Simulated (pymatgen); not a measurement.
# Neutron powder lines of ZrN

ZrN is cubic, space group Fm3̄m (No. 225). What is shown is a simulation from the crystal structure: neutrons of 1.909 Å, from 10° to 150°, kinematic theory, the atoms at rest. Lines under 0.5 % of the strongest are left out. Each line is drawn as a peak 0.56° wide.

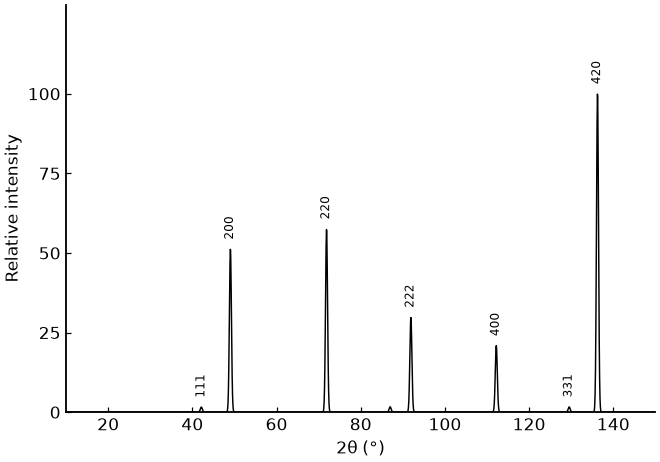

## Read from the plot

1. Where would the line at 91.91° stand with neutrons of 1.54 Å?
2. The line at 91.91° is (222). How long is the edge of the cubic cell?
3. Which spacing of lattice planes gives the strongest line?

## Answers

1. The spacing stays at 1.328 Å, so sin θ = 1.54 / (2 × 1.328) = 0.5798 and 2θ = 70.9°.
2. a = d√12 = 1.328 × 3.464 = 4.60 Å.
3. d = λ / (2 sin θ) = 1.9090 / (2 × sin 68.120°) = 1.029 Å; the planes are (420).

The run (pymatgen, neutron powder pattern, ZrN) took 2.5 s on 1 thread of Arm Neoverse N1, shared host.
